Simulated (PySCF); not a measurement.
# 1,1,2,2-tetrabromoethane (C₂H₂Br₄): electronic excitations at several levels of theory, part 2 of 2

PySCF 2.14.0. Atoms count from 0. Earlier steps stand in the parts before.

## 6. TDDFT and polarisability: PBE0/6-31G*

Job settings and geometry (Å):

```
{"job": {"kind": "uv", "xc": "PBE0", "basis": "6-31G*"}, "charge": 0, "multiplicity": 1}
Br    -1.191836     1.679106     0.888727
C     -0.744165    -0.009682     0.083774
Br    -1.294924    -1.502866     1.186762
C      0.726094    -0.145612    -0.271555
Br     1.178277     1.094125    -1.688571
Br     1.905438     0.029122     1.238000
H     -1.336387    -0.082446    -0.836257
H      0.895727    -1.147399    -0.684579
```

Level: TDDFT PBE0/6-31G*, vertical, gas phase, core orbitals frozen in the response.

Log:

```text
coarse grid: 44632 points
cycle   1  E = -10371.4512360671  dE = -3.483e+00  |g| = 4.635e-01  |ddm| = 3.160e+00
cycle   2  E = -10371.2965707901  dE =  1.547e-01  |g| = 9.095e-01  |ddm| = 1.456e+00
cycle   3  E = -10371.5110700241  dE = -2.145e-01  |g| = 5.460e-02  |ddm| = 9.418e-01
cycle   4  E = -10371.5113541661  dE = -2.841e-04  |g| = 1.460e-02  |ddm| = 5.506e-02
cycle   5  E = -10371.5113939331  dE = -3.977e-05  |g| = 4.146e-03  |ddm| = 2.057e-02
cycle   6  E = -10371.5113986909  dE = -4.758e-06  |g| = 8.445e-04  |ddm| = 7.092e-03
final grid: 85456 points
cycle   7  E = -10371.5113771159  dE = -2.105e-08  |g| = 8.487e-04  |ddm| = 2.136e-03
cycle   8  E = -10371.5113771003  dE =  1.563e-08  |g| = 8.876e-04  |ddm| = 2.069e-03
cycle   9  E = -10371.5113772337  dE = -1.335e-07  |g| = 7.697e-05  |ddm| = 1.066e-03
cycle  10  E = -10371.5113772351  dE = -1.397e-09  |g| = 1.229e-05  |ddm| = 8.583e-05
cycle  11  E = -10371.5113772352  dE = -5.093e-11  |g| = 2.241e-06  |ddm| = 1.527e-05
converged SCF energy = -10371.5113772352

Static polarisability (au): isotropic 84.657, principal 73.624 78.125 102.221

Singlet excitations
state   eV       nm        f      main configurations
  1   5.4176    228.9   0.01412   H-1->L 0.57, H->L+1 0.27, H-2->L 0.10
  2   5.4222    228.7   0.01304   H->L 0.90
  3   5.5187    224.7   0.01508   H-2->L 0.81
  4   5.5499    223.4   0.00051   H->L+1 0.58, H-1->L 0.24
  5   5.5951    221.6   0.00377   H-1->L+1 0.56, H-3->L 0.24, H-2->L+1 0.12
  6   5.7550    215.4   0.00192   H-2->L+1 0.45, H-1->L+1 0.25, H-4->L 0.14
  7   5.9122    209.7   0.00056   H-3->L+1 0.68, H-1->L 0.09
  8   5.9469    208.5   0.00005   H-3->L 0.43, H-2->L+1 0.34
  9   6.0741    204.1   0.00009   H-4->L 0.55, H-5->L+1 0.18
 10   6.1171    202.7   0.00021   H-5->L+1 0.41, H-4->L 0.17, H-6->L 0.16

Triplet excitations (Tamm-Dancoff, eV): 4.7715 4.7890 4.9392 5.0156
```

Wall time 40 s (1 thread of Intel Xeon Platinum 8175M at 2.50GHz, shared host); peak memory 0.9 GiB.

This run: HOMO -8.15 eV, LUMO -1.44 eV; lowest singlet 5.42 eV.

## 7. TDDFT and polarisability: PBE0/def2-SVP

Same as in step 6 but for these lines:

```diff
@@ -1,2 +1,2 @@
-{"job": {"kind": "uv", "xc": "PBE0", "basis": "6-31G*"}, "charge": 0, "multiplicity": 1}
+{"job": {"kind": "uv", "xc": "PBE0", "basis": "def2-SVP"}, "charge": 0, "multiplicity": 1}
 Br    -1.191836     1.679106     0.888727
```

With the program's defaults for keys left out, this is: TDDFT PBE0/def2-SVP, vertical, gas phase, core orbitals frozen in the response.

Log:

```text
coarse grid: 44632 points
cycle   1  E = -10371.3831342244  dE = -3.582e+00  |g| = 4.581e-01  |ddm| = 3.340e+00
cycle   2  E = -10371.2232438707  dE =  1.599e-01  |g| = 9.164e-01  |ddm| = 1.482e+00
cycle   3  E = -10371.4412897273  dE = -2.180e-01  |g| = 5.051e-02  |ddm| = 9.643e-01
cycle   4  E = -10371.4415122816  dE = -2.226e-04  |g| = 1.424e-02  |ddm| = 5.513e-02
cycle   5  E = -10371.4415437922  dE = -3.151e-05  |g| = 3.283e-03  |ddm| = 2.033e-02
cycle   6  E = -10371.4415467190  dE = -2.927e-06  |g| = 8.113e-04  |ddm| = 6.821e-03
final grid: 85456 points
cycle   7  E = -10371.4415041341  dE = -1.639e-08  |g| = 8.354e-04  |ddm| = 2.478e-03
cycle   8  E = -10371.4415041182  dE =  1.593e-08  |g| = 8.820e-04  |ddm| = 2.375e-03
cycle   9  E = -10371.4415042637  dE = -1.455e-07  |g| = 6.955e-05  |ddm| = 1.213e-03
cycle  10  E = -10371.4415042649  dE = -1.193e-09  |g| = 1.094e-05  |ddm| = 8.090e-05
cycle  11  E = -10371.4415042649  dE = -3.456e-11  |g| = 1.722e-06  |ddm| = 1.278e-05
converged SCF energy = -10371.4415042649

Static polarisability (au): isotropic 83.364, principal 73.009 76.885 100.197

Singlet excitations
state   eV       nm        f      main configurations
  1   5.5097    225.0   0.00934   H-1->L 0.61, H-2->L 0.17, H->L+1 0.16
  2   5.5150    224.8   0.00971   H->L 0.92
  3   5.5975    221.5   0.01275   H-2->L 0.70, H-1->L 0.17, H-3->L+1 0.10
  4   5.6458    219.6   0.00346   H->L+1 0.71, H-1->L 0.09
  5   5.6926    217.8   0.00450   H-1->L+1 0.55, H-3->L 0.26, H-2->L+1 0.12
  6   5.8570    211.7   0.00201   H-2->L+1 0.36, H-1->L+1 0.30, H-5->L 0.15
  7   5.9921    206.9   0.00055   H-3->L+1 0.70
  8   6.0242    205.8   0.00007   H-2->L+1 0.45, H-3->L 0.40
  9   6.1528    201.5   0.00020   H-5->L 0.59, H-4->L+1 0.14, H-1->L+1 0.08
 10   6.2064    199.8   0.00016   H-4->L+1 0.46, H-6->L 0.18, H-5->L 0.14

Triplet excitations (Tamm-Dancoff, eV): 4.8512 4.8657 5.0027 5.0912
```

Wall time 41 s (1 thread of Intel Xeon Platinum 8175M at 2.50GHz, shared host); peak memory 0.86 GiB.

Key values: HOMO -8.05 eV, LUMO -1.25 eV; lowest singlet 5.51 eV.

## 8. TDDFT and polarisability: PBE0/def2-TZVP

Same as in step 7 but for these lines:

```diff
@@ -1,2 +1,2 @@
-{"job": {"kind": "uv", "xc": "PBE0", "basis": "def2-SVP"}, "charge": 0, "multiplicity": 1}
+{"job": {"kind": "uv", "xc": "PBE0", "basis": "def2-TZVP"}, "charge": 0, "multiplicity": 1}
 Br    -1.191836     1.679106     0.888727
```

Method: TDDFT PBE0/def2-TZVP, vertical, gas phase, core orbitals frozen in the response.

Log:

```text
coarse grid: 44632 points
cycle   1  E = -10372.7170883933  dE = -3.519e+00  |g| = 6.372e-01  |ddm| = 2.719e+00
cycle   2  E = -10372.5986912844  dE =  1.184e-01  |g| = 8.712e-01  |ddm| = 9.655e-01
cycle   3  E = -10372.7599964815  dE = -1.613e-01  |g| = 2.778e-01  |ddm| = 7.219e-01
cycle   4  E = -10372.7755059644  dE = -1.551e-02  |g| = 2.411e-02  |ddm| = 1.757e-01
cycle   5  E = -10372.7756206744  dE = -1.147e-04  |g| = 5.371e-03  |ddm| = 2.308e-02
cycle   6  E = -10372.7756266760  dE = -6.002e-06  |g| = 1.406e-03  |ddm| = 7.084e-03
final grid: 85456 points
cycle   7  E = -10372.7756313148  dE =  2.003e-08  |g| = 1.534e-03  |ddm| = 3.888e-03
cycle   8  E = -10372.7756311791  dE =  1.357e-07  |g| = 1.747e-03  |ddm| = 3.609e-03
cycle   9  E = -10372.7756317574  dE = -5.783e-07  |g| = 1.161e-04  |ddm| = 1.953e-03
cycle  10  E = -10372.7756317604  dE = -2.990e-09  |g| = 3.214e-05  |ddm| = 9.302e-05
cycle  11  E = -10372.7756317607  dE = -2.801e-10  |g| = 4.605e-06  |ddm| = 2.609e-05
converged SCF energy = -10372.7756317607

Static polarisability (au): isotropic 101.035, principal 89.139 95.450 118.516

Singlet excitations
state   eV       nm        f      main configurations
  1   5.4577    227.2   0.00991   H->L 0.90
  2   5.4581    227.2   0.01803   H-1->L 0.55, H->L+1 0.26, H-2->L 0.12
  3   5.5487    223.4   0.00757   H-2->L 0.70, H-1->L 0.15, H-3->L+1 0.10
  4   5.5964    221.5   0.00454   H->L+1 0.60, H-1->L 0.15, H-2->L 0.09
  5   5.6289    220.3   0.00897   H-1->L+1 0.54, H-3->L 0.28, H-2->L+1 0.11
  6   5.8025    213.7   0.00129   H-2->L+1 0.35, H-1->L+1 0.28, H-5->L 0.16
  7   5.9334    209.0   0.00116   H-3->L+1 0.68, H-1->L 0.09
  8   5.9825    207.2   0.00015   H-2->L+1 0.44, H-3->L 0.36
  9   6.1094    202.9   0.00050   H-5->L 0.52, H-4->L+1 0.18
 10   6.1393    202.0   0.00036   H-4->L+1 0.38, H-5->L 0.20, H-6->L 0.16

Triplet excitations (Tamm-Dancoff, eV): 4.8156 4.8313 4.9875 5.0687
```

Run time: 93 s. Hardware: 1 thread of Intel Xeon Platinum 8175M at 2.50GHz, shared host; peak memory 1.2 GiB.

Key values: HOMO -8.18 eV, LUMO -1.44 eV; lowest singlet 5.46 eV.

## 9. Side by side: electronic excitations

Excitations and ground-state properties, with basis size and wall time:

| run | lowest singlet (eV) | brightest (eV) | f | gap (eV) | α (Å³) | μ (D) | functions | time |
| --- | --- | --- | --- | --- | --- | --- | --- | --- |
| CAM-B3LYP/def2-SVPD | 5.55 | 5.55 | 0.018 | 9.01 | 16.08 | 1.32 | 220 | 6.9 min |
| wB97X-D/def2-SVPD | 5.58 | 5.58 | 0.017 | 10.22 | 16.11 | 1.32 | 220 | 5.8 min |
| LC-wPBE/def2-SVPD | 5.81 | 7.54 | 0.023 | 11.56 | 15.63 | 1.35 | 220 | 11 min |
| PBE0/6-31G* | 5.42 | 5.52 | 0.015 | 6.71 | 12.54 | 1.59 | 160 | 40 s |
| PBE0/def2-SVP | 5.51 | 5.60 | 0.013 | 6.79 | 12.35 | 1.42 | 166 | 41 s |
| PBE0/def2-TZVP | 5.46 | 5.46 | 0.018 | 6.75 | 14.97 | 1.40 | 266 | 93 s |

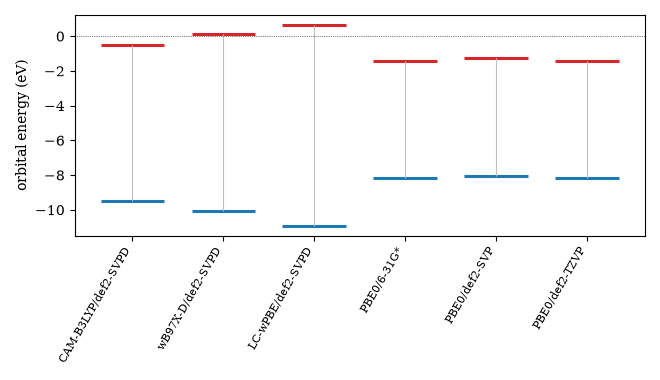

HOMO (blue) and LUMO (red) run by run.

Measured dipole: 1.30 D (unstated (gas or solution; conformer average); Muller, Mokrushina, Arlt, J. Chem. Eng. Data 57 (2012) 1231, supporting information).

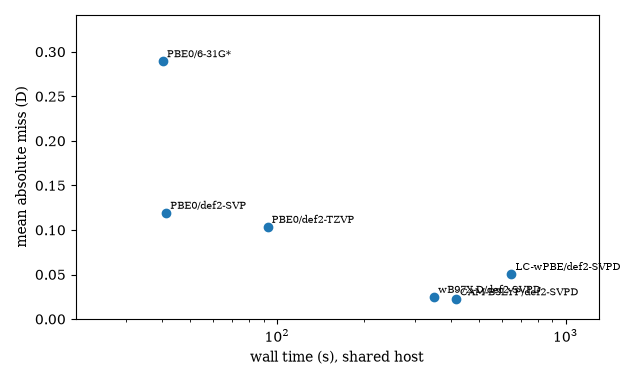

Cost against miss for the measured dipole.

## 10. What came out

This closing draws on all 2 parts.

| quantity | value |
| --- | --- |
| point group | C2 |
| rotational constants (main isotopes) | 0.69, 0.45, 0.38 GHz |
| lowest singlet (CAM-B3LYP/def2-SVPD) | 5.55 eV (224 nm), f = 0.018 |
| lowest triplet | 4.89 eV |
| vertical ionisation energy (ΔSCF) | 10.34 eV |
| vertical electron affinity (ΔSCF) | -0.06 eV (unbound: the value hangs on the basis) |
| range of the lowest singlet | 5.42 to 5.81 eV |

Single values in the summary come from the first run of each kind that ended normally (CAM-B3LYP/def2-SVPD), which need not be the best level. The start was shaken at random, so part of the energy gained undoes that. Relaxing lowered the energy by 0.234 eV in 5 steps; the close pair that moved most is C1–C3, from 1.624 to 1.519 Å. The lowest singlet, at 5.55 eV, is HOMO−1→LUMO 0.52, HOMO→LUMO+1 0.22 and is weak; of the 10 states computed, the strongest absorption comes from states 1 to 2 together at 5.55 eV. The lowest triplet lies 0.65 eV below the lowest singlet (triplets in Tamm-Dancoff, singlets in full TDDFT). ΔSCF puts the ionisation energy at 10.34 eV, 0.82 eV above −ε(HOMO). The dipole moment, 1.32 D, compares with 1.30 D measured (one conformer here). The lowest singlet runs from 5.42 eV (PBE0/6-31G*) to 5.81 eV (LC-wPBE/def2-SVPD), while the orbital gap spans 6.71 to 11.56 eV. The lowest state need not be the same one in every run. The runs solved for a few states only, so the brightest column depends on that window. For the measured dipole, CAM-B3LYP/def2-SVPD misses least (0.02 D, 6.9 min) and PBE0/6-31G* most (0.29 D, 40 s). One molecule ranks no method: errors cancel, and vibration and temperature are missing from all runs.
